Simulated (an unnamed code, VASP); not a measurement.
# Cross-check of CdSe (Cadmoselite) between VASP and the unnamed code

Wanted: the spread between two codes on one cell, functional and k mesh.

Main program and level: unnamed code; plane waves, with VASP 6.6.1 beside it; band structure at HSE06 and band structure at HSE03.

**1. Set-up**

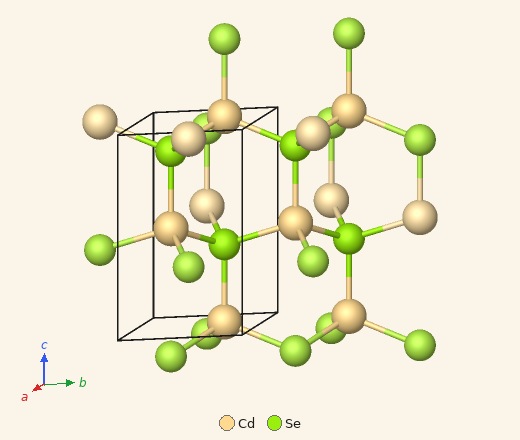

The starting structure, seen slightly off an axis (cadmium orange, selenium green). 1×2×1 cells are drawn. Some periodic images of atoms are drawn too.

Structure file:

```cif
data_structure
_symmetry_space_group_name_H-M 'P6_3mc'
_symmetry_Int_Tables_number 186
_cell_length_a 4.2990
_cell_length_b 4.2990
_cell_length_c 7.0100
_cell_angle_alpha 90.000
_cell_angle_beta 90.000
_cell_angle_gamma 120.000
_cell_volume 112.20
loop_
_atom_site_label
_atom_site_type_symbol
_atom_site_symmetry_multiplicity
_atom_site_Wyckoff_symbol
_atom_site_fract_x
_atom_site_fract_y
_atom_site_fract_z
_atom_site_occupancy
Cd1 Cd 2 b 0.33333 0.66667 0.00000 1
Se1 Se 2 b 0.33333 0.66667 0.37679 1
```

**2. The unnamed code: band structure, HSE06**

The unnamed code runs on its default PAW (the set named soft_2) files.

Levels along a path test the potential and the projectors away from the mesh points.

Contents of input.yaml:

```yaml
crystal:
  lattice:
    - [4.299, 0.0, 0.0]
    - [-2.1495, 3.7230432109, 0.0]
    - [0.0, 0.0, 7.01]
  atoms:
    - { symbol: Cd, position: [0.3333333333, 0.6666666667, 0.0] }
    - { symbol: Cd, position: [0.6666666667, 0.3333333333, 0.5] }
    - { symbol: Se, position: [0.3333333333, 0.6666666667, 0.37679] }
    - { symbol: Se, position: [0.6666666667, 0.3333333333, 0.87679] }
hamiltonian:
  xc: { exchange: pbe, correlation: pbe, exx: { coeff: 0.25, omega: 0.2 } }
  pseudopotentials: { kind: paw }
kpoints:
  mp_grid: { grid: [4, 4, 2] }
  band_path:
    path:
      - [0.0, 0.0, 0.0]
      - [0.4, 0.0, 0.0]
      - [0.4, 0.2, 0.0]
      - [0.2, 0.2, 0.0]
      - [0.0, 0.0, 0.1]
      - [0.0, 0.0, 0.5]
      - [0.4, 0.0, 0.5]
      - [0.4, 0.2, 0.5]
      - [0.2, 0.2, 0.5]
      - [0.5, 0.0, 0.4]
      - [0.33333, 0.33333, 0.0]
      - [0.33333, 0.33333, 0.5]
    npoints: 1
scf:
  occupations: { method: gaussian, width: 0.02 }
  n_extra_bands: 8
output:
  forces: true
  stress: true
  eigenvalues: true
  write_density: true
  write_potential: true
  elf: true
  volumetric_format: npy
```

Command:

```
$ dft run input.yaml --threads 4 --pin off --max-ram 9216MiB --backend cpu --events-out ev --progress --plain --runs-dir out
```

Numbers of over 12 decimals in the logs are rounded to 6 here.

The program printed:

```text
Warning: output.stress: scf.convergence.dr2_threshold = 1e-7 eV (the SCF's general default) is looser than the 4e-10 eV advised for a printed stress (1e-10 eV for each atom of the cell: 4). What an SCF threshold leaves in a stress goes as its square root, and in the free energy as the threshold itself, and one threshold admits the most on a small cell: [figures from the program's tests cut] Set scf.convergence.dr2_threshold to 4e-10 eV or tighter. The threshold is an SCF's pass mark: one that does not reach it within its budget of iterations ends unconverged, or closes short of it on a stop that the run arms, and scf.convergence.dr2_threshold's page says what that costs each kind of run
Warning: output.stress: scf.exx.energy_threshold = 1e-6 eV is looser than the 4e-8 eV advised for a stress under a hybrid functional (1e-8 eV for each atom of the cell: 4). Every SCF of the exchange loop can meet its threshold on dr2 while the loop round them stops early: no threshold on dr2 bounds what that leaves in the stress. Set scf.exx.energy_threshold to 4e-8 eV or tighter. The threshold is the loop's pass mark: a loop that does not reach it within its budget of cycles ends unconverged, and scf.exx.energy_threshold's page has the law
scf.n_extra_bands = 8 over 36 filled bands (N_el = 72.0): the run solves 44 bands
Engine: dft, x86_64-unknown-linux-gnu
Pseudopotentials: kind: paw
Pseudopotential: Cd, paw, valence charge 20, recommended cutoff 420 eV (normal), Cd.paw
Pseudopotential: Se, paw, valence charge 16, recommended cutoff 420 eV (normal), Se.paw
Functional definition: unnamed
  parameter a_1 = 0.25
  parameter omega_1 = 0.2/angstrom
  exchange = pbe_x + (-a_1)*pbe_x_sr(omega_1) + a_1*exact_x_sr(omega_1)
  correlation = pbe_c
Crystal: 4 atoms, lattice volume = 112.198 Å³
Basis set: ecut = 420 eV, 2189 PW (Γ), exchange–correlation on 60×60×96 points (8 copies of the dense FFT grid, shifted against one another)
Bands: 44, of which v1, the nominal top of the filled ones, is band 36 counted from 1 (35 counted from 0)
Symmetry: 12 space group operations
Space group: P63mc (ITA 186), of the structure as read, at distance tolerance 4.8e-5 Å
k-points: 8 of 32
Non-local potential: Cd, projectors of the file, l = 0: 3, l = 1: 2, l = 2: 2, l = 3: 1
Non-local potential: Se, projectors of the file, l = 0: 2, l = 1: 2, l = 2: 3, l = 3: 1
PAW form: soft (Blöchl's): semilocal exchange-correlation on the pseudo side does not see the compensation charge
PAW frozen core: Cd, regenerated for the run's functional, and the local potential with it (the file was generated under x = pbe(κ = 0.804, μ = 0.219515), c = pbe(β = 0.066725))
PAW frozen core: Se, regenerated for the run's functional, and the local potential with it (the file was generated under x = pbe(κ = 0.804, μ = 0.219515), c = pbe(β = 0.066725))
PAW one-centre angular grid: Cd, 590 points (default); XC on 64 Gauss nodes
PAW one-centre angular grid: Se, 590 points (default); XC on 64 Gauss nodes
Initial density: superposition of atomic densities (neutral atoms: chi_scale 0, normalization atom), corrected by the library's trained network
Initial wavefunctions: pseudopotential atomic-orbital guess
Functional: x = pbe(κ = 0.804, μ = 0.219515), c = pbe(β = 0.066725), warm-up for x = pbe(κ = 0.804, μ = 0.219515) + 0.25 (exact − pbe) at short range (hse, ω = 0.2 Å⁻¹), c = pbe(β = 0.066725)
SCF iter   1: F=—  HF=-27449.472706 eV  |F-HF|=—  |Δ(HF+E_count)|=         —  Δρ=9.68e-4  dr2=1.08e-3  ethr=1.77e-3  ⟨swp⟩=7.5  Hψ=1452  notcnv=0
preconditioner: auto → none  [insulator: Δε(μ)=0.662 eV  Ē_g=12.135 eV  σ=0.020 eV  W_gap=1.00  n_scr=34 (ndim 8)  ℏωp=21.0 eV  f_vac=0.200  D(μ)=0.00/eV (n_scr^D=0)]
iter 2 solved again at ethr=4.76e-8 eV; its pass at ethr=1.50e-6 eV (dr2=3.43e-5 eV) is discarded
SCF iter   2: F=-27449.472754 eV  HF=-27449.472684 eV  |F-HF|=7.02e-5  |Δ(HF+E_count)|=   2.18e-5  Δρ=2.12e-4  dr2=3.44e-5  ethr=4.76e-8  ⟨swp⟩=2.1  Hψ=1797  notcnv=0  defer=1
SCF 1 stopped early in 2 iterations: F = -27449.472754 eV  dr2 = 3.44e-5
  greatest PAW one-centre occupation: 1.000 electrons in one spin orbital (limit 2), on the Cd atom at site 1 (counted from 0), in its partial waves of l = 0
Initial density: handed on by an earlier stage of this run
Initial wavefunctions: those handed on with the density
Functional: x = pbe(κ = 0.804, μ = 0.219515) + 0.25 (exact − pbe) at short range (hse, ω = 0.2 Å⁻¹), c = pbe(β = 0.066725)
Exchange kernel: α = 0.2500, screened, ω = 0.2000 Å⁻¹, Wigner–Seitz truncation, v(0) = 1108.2483 eV·Å³, q-mesh 4×4×2, nearest image of the exchange supercell L = 14.02 Å, pair-density grid 20×20×32, without the augmentation charges, whose exchange is taken in its separable form by FFT convolution over the k-point mesh (sized by the pseudopotential files, 25×25×48 at the most), smooth part of the exact exchange by density-matrix convolution
Frozen-core exchange: fock
SCF iter   1: F=—  HF=-27460.225137 eV  |F-HF|=—  |Δ(HF+E_count)|=         —  Δρ=6.26e-3  dr2=3.58e-2  ethr=4.78e-7  ⟨swp⟩=6.2  Hψ=1578  notcnv=0
preconditioner: auto → none  [insulator: Δε(μ)=1.607 eV  Ē_g=14.109 eV  σ=0.020 eV  W_gap=1.00  n_scr=34 (ndim 8)  ℏωp=21.0 eV  f_vac=0.199  D(μ)=0.00/eV (n_scr^D=0)]
SCF iter   2: F=—  HF=-27460.207485 eV  |F-HF|=—  |Δ(HF+E_count)|=   1.77e-2  Δρ=2.36e-3  dr2=3.67e-3  ethr=4.78e-7  ⟨swp⟩=4.0  Hψ=1238  notcnv=0
SCF iter   3: F=—  HF=-27460.224322 eV  |F-HF|=—  |Δ(HF+E_count)|=   1.68e-2  Δρ=1.57e-3  dr2=1.60e-3  ethr=4.78e-7  ⟨swp⟩=4.1  Hψ=1249  notcnv=0
SCF iter   4: F=—  HF=-27460.224074 eV  |F-HF|=—  |Δ(HF+E_count)|=   2.49e-4  Δρ=5.21e-4  dr2=1.95e-4  ethr=4.78e-7  ⟨swp⟩=3.0  Hψ=898  notcnv=0
SCF iter   5: F=—  HF=-27460.224068 eV  |F-HF|=—  |Δ(HF+E_count)|=   5.40e-6  Δρ=2.08e-5  dr2=3.89e-5  ethr=1.92e-7  ⟨swp⟩=2.0  Hψ=640  notcnv=0
SCF iter   6: F=—  HF=-27460.224364 eV  |F-HF|=—  |Δ(HF+E_count)|=   2.96e-4  Δρ=1.42e-4  dr2=2.05e-5  ethr=4.24e-10  ⟨swp⟩=5.1  Hψ=1394  notcnv=0  defer=1
SCF iter   7: F=-27460.224358 eV  HF=-27460.224357 eV  |F-HF|=6.22e-7  |Δ(HF+E_count)|=   6.94e-6  Δρ=2.01e-5  dr2=1.21e-6  ethr=4.24e-10  ⟨swp⟩=4.0  Hψ=1129  notcnv=0
SCF 2 stopped early in 7 iterations: F = -27460.224358 eV  dr2 = 1.21e-6
  Residual-converged pass: ⟨swp⟩=2.0  Hψ=599  notcnv=0  max |occ|·‖R‖ = 6.1e-6 eV (tolerance 6.7e-6 eV)  dr2=1.21e-6  dr2_onsite=6.78e-8  max |Δocc| = 0.0e0
  greatest PAW one-centre occupation: 1.001 electrons in one spin orbital (limit 2), on the Cd atom at site 1 (counted from 0), in its partial waves of l = 1
hybrid outer 1: dexx = +1.957e-2 eV, tail = 1.26e-4 eV
Exchange kernel: α = 0.2500, screened, ω = 0.2000 Å⁻¹, Wigner–Seitz truncation, v(0) = 1108.2483 eV·Å³, q-mesh 4×4×2, nearest image of the exchange supercell L = 14.02 Å, pair-density grid 20×20×32, without the augmentation charges, whose exchange is taken in its separable form by FFT convolution over the k-point mesh (sized by the pseudopotential files, 25×25×48 at the most), smooth part of the exact exchange by density-matrix convolution
Frozen-core exchange: fock
SCF iter   1: F=—  HF=-27460.224824 eV  |F-HF|=—  |Δ(HF+E_count)|=         —  Δρ=4.86e-5  dr2=8.10e-7  ethr=8.74e-7  ⟨swp⟩=4.0  Hψ=753  notcnv=0
preconditioner: auto → none  [insulator: Δε(μ)=1.654 eV  Ē_g=14.051 eV  σ=0.020 eV  W_gap=1.00  n_scr=34 (ndim 8)  ℏωp=21.0 eV  f_vac=0.204  D(μ)=0.00/eV (n_scr^D=0)]
SCF iter   2: F=—  HF=-27460.224825 eV  |F-HF|=—  |Δ(HF+E_count)|=   1.04e-6  Δρ=1.73e-5  dr2=2.06e-7  ethr=1.00e-9  ⟨swp⟩=4.0  Hψ=1125  notcnv=0
SCF iter   3: F=—  HF=-27460.224825 eV  |F-HF|=—  |Δ(HF+E_count)|=   2.11e-8  Δρ=8.36e-6  dr2=9.20e-8  ethr=1.67e-10  ⟨swp⟩=3.0  Hψ=740  notcnv=0
SCF iter   4: F=—  HF=-27460.224825 eV  |F-HF|=—  |Δ(HF+E_count)|=   4.71e-7  Δρ=1.50e-6  dr2=1.97e-9  ethr=2.54e-11  ⟨swp⟩=4.2  Hψ=1122  notcnv=0  defer=1
SCF iter   5: F=-27460.224825 eV  HF=-27460.224825 eV  |F-HF|=1.60e-10  |Δ(HF+E_count)|=   3.69e-9  Δρ=3.97e-7  dr2=3.17e-10  ethr=2.39e-12  ⟨swp⟩=3.1  Hψ=798  notcnv=0
SCF 3 converged in 5 iterations: F = -27460.224825 eV  dr2 = 3.17e-10
  Residual-converged pass: ⟨swp⟩=3.0  Hψ=708  notcnv=0  max |occ|·‖R‖ = 4.3e-7 eV (tolerance 6.3e-7 eV)  dr2=3.16e-10  dr2_onsite=2.38e-10  max |Δocc| = 0.0e0
hybrid outer 2: dexx = +8.425e-7 eV, tail = 5.79e-8 eV, Δε = 2.64e-3 eV (about 8.88e-5 eV left of the loop's levels), ΔF = 1.43e-3 eV/Å (tail 6.93e-4)
NSCF: frozen V_eff on 12 k-points
hybrid SCF converged: 2 outer / 12 inner (+2 warm-up), last move |dexx| = 8.43e-7 eV, tail = 5.79e-8 eV
Stability not checked: this state was not tested for a lower state beside it, because the functional holds exact exchange (a hybrid, or Hartree-Fock), whose exchange loop this test does not read (fock_operator; see scf.lower_state_search)
Free energy (F): -27460.224826 eV
Frozen-core exchange: fock
Harris-Foulkes:  -27460.224826 eV  (|F-HF|=1.60e-10)
Internal energy: -27460.224826 eV  (E = F + TS)
E sigma→0 (E₀):  -27460.224826 eV
Fermi energy:    7.759776 eV
--- Per-component energies (eV) ---
  E_band       = -1987.887737
  E_kinetic    = 1248.856758
  E_local      = -12772.071407  (includes V_loc(G=0)·N_el)
  E_nonlocal   = -1124.263233
  E_hartree    = 6082.146864
  E_xc         = -449.064202
  E_vxc        = -507.891757  (∫ρ·V_xc dr)
  E_exx        = -314.453201  (= α·E_x^exact, valence–valence)
  E_paw        = -11797.159606  (= ΣΔE_a)
  E_vpaw       = -367.908251  (= ΣTr[D̂ρ^β])
  E_aug_tail   = -0.001172  (compensation charges beyond the density's cutoff)
  E_ewald      = -8330.869200
  E_core_change = -3.346427  (= ΣΔE_core)
  E_smearing   = -0.000000  (= −TS)
  E_closure    = 0.000000  (closes the sum)
  Σ components = -27460.224826   (vs F -27460.224826, Δ=3.64e-12)
--- Forces (eV/Å), atoms counted from 1 ---
  atom   1  Cd     0.00000000    -0.00000000     0.04352524
  atom   2  Cd     0.00000000     0.00000000     0.04352524
  atom   3  Se     0.00000000    -0.00000000    -0.04354893
  atom   4  Se     0.00000000     0.00000000    -0.04354893
  max |Σ_I F_I| component: 4.74e-5 eV/Å
--- Stress (GPa, compression-positive) ---
        2.031228       0.000000       0.000000
       -0.000000       2.031228       0.000000
        0.000000       0.000000       1.562790
  P = ⅓ Tr σ = 1.8751 GPa (18.751 kbar)
--- Band table (eV; the first three rows and the last of 8) ---
  k-point 0: bands = [... 32 lower, 6.1099, 6.8953, 6.9326, 6.9326, 8.5868, 10.1306, 13.8504, 13.8504, ... 4 higher]
  k-point 1: bands = [... 32 lower, 6.5030, 6.5030, 6.5030, 6.5030, 10.3108, 10.3108, 13.8282, 13.8282, ... 4 higher]
  k-point 2: bands = [... 32 lower, 4.7242, 5.4646, 6.3976, 6.5128, 10.5214, 11.4271, 13.1113, 13.8869, ... 4 higher]
  k-point 7: bands = [... 32 lower, 4.7288, 4.7288, 5.6581, 5.6581, 11.6842, 11.6842, 13.5107, 13.5107, ... 4 higher]
```

It took 25 s on 4 threads of Intel Xeon 6975P-C (Granite Rapids), shared host; peak memory 1.2 GiB; 86 s of CPU time.

[end of part 1 of 3]

[Lines on the potential files, build, host, timing and source positions are cut from VASP's logs without a mark.]

[Logs are printed without paths, hosts, clocks, repeated set-up lines and the standing remarks that a program may print on its own settings, such as how far it seeks lower states.]

[Hosts, paths, dates, database ids (printed as entryN), source tags and the programs' standing remarks are cut or masked in the printed files.]
